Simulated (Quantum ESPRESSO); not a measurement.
# GaN: gap against volume, fitted and tested on a withheld row

System: GaN, 1 Ga and 1 N in the cell, space group F-43m. From the study “GaN: band edges against volume”.

Method: DFT PBE, scalar-relativistic, plane waves, PseudoDojo norm-conserving pseudopotentials, table sr-pbe-0.4.1-standard (Quantum ESPRESSO 7.5). Settings shared by all rows: cutoff 84 Ry, 8×8×8 k-mesh, Gaussian occupations, smearing width 0.001 Ry, 17 bands. A parabola through the 5 volumes nearest rest with the conduction minimum at Γ gives dE_g/dlnV = -6.51 eV at V/V0 = 1, and the pressures give a bulk modulus of 173 GPa there, so the gap moves by 38 meV/GPa. Semilocal functionals usually give gaps that are too small, and light masses that are too light along with them. Spin–orbit coupling is left out, which can shift and split bands of the heavier elements.

Each row is one run; the cell is scaled evenly and the fractional positions agree within 0.0002.

Results; the value marked ? is withheld (times on 4 MPI ranks of Arm Neoverse V2, shared host):

```csv
volume (Å³/atom),gap (eV),time
10.358,2.411,7.3 s
10.711,2.192,7.4 s
11.064,1.979,7.8 s
11.3,1.841,7.5 s
11.535,?,7.5 s
11.77,1.575,7.6 s
12.006,1.446,7.7 s
12.241,1.320,7.7 s
12.477,1.197,9.4 s
```

Q: Choose a law, fit it, and give the withheld gap (volume = 11.535 Å³/atom).

**Law.** While the same band edges bound the gap, it moves smoothly with the deformation; a parabola in u = ln(V/11.535) holds the slope and its change. In symbols, E_g = c0 + c1 u + c2 u², with gap in eV.

**Fit.** Least squares on 8 rows gives c0 = 1.70667, c1 = -6.51953 and c2 = 0.2679.

```csv
volume (Å³/atom),u,computed,fit,computed − fit
10.358,-0.10763,2.411,2.4114,-0.0004
10.711,-0.074115,2.192,2.1913,0.0007
11.064,-0.041689,1.979,1.9789,0.0001
11.3,-0.020583,1.841,1.8410,0.0000
11.77,0.020168,1.575,1.5753,-0.0003
12.006,0.040021,1.446,1.4462,-0.0002
12.241,0.059405,1.320,1.3203,-0.0003
12.477,0.078501,1.197,1.1965,0.0005
```

The slope at u = 0 is -6.52 eV per unit of ln V, the volume deformation potential of the gap.

**Prediction.** At volume = 11.535 Å³/atom, u = 0, so the law predicts 1.7067 eV. The computed value is 1.707 eV, within one unit of its last digit of the prediction. The row lies between fitted rows, so this is an interpolation. The miss is of the size of the rounding of the printed values.

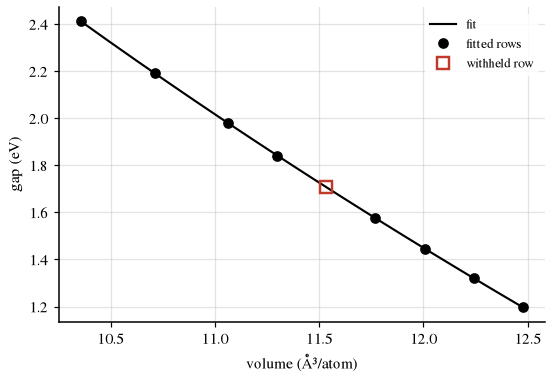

The rows, the fitted law and the withheld row.

[Launcher and loader lines and one remark on files are left out of these logs.]

[Logs are printed without paths, hosts, clocks, repeated set-up lines and the standing remarks that a program may print on its own settings, such as how far it seeks lower states.]

[Hosts, paths, dates, database ids (printed as entryN), source tags and the programs' standing remarks are cut or masked in the printed files.]
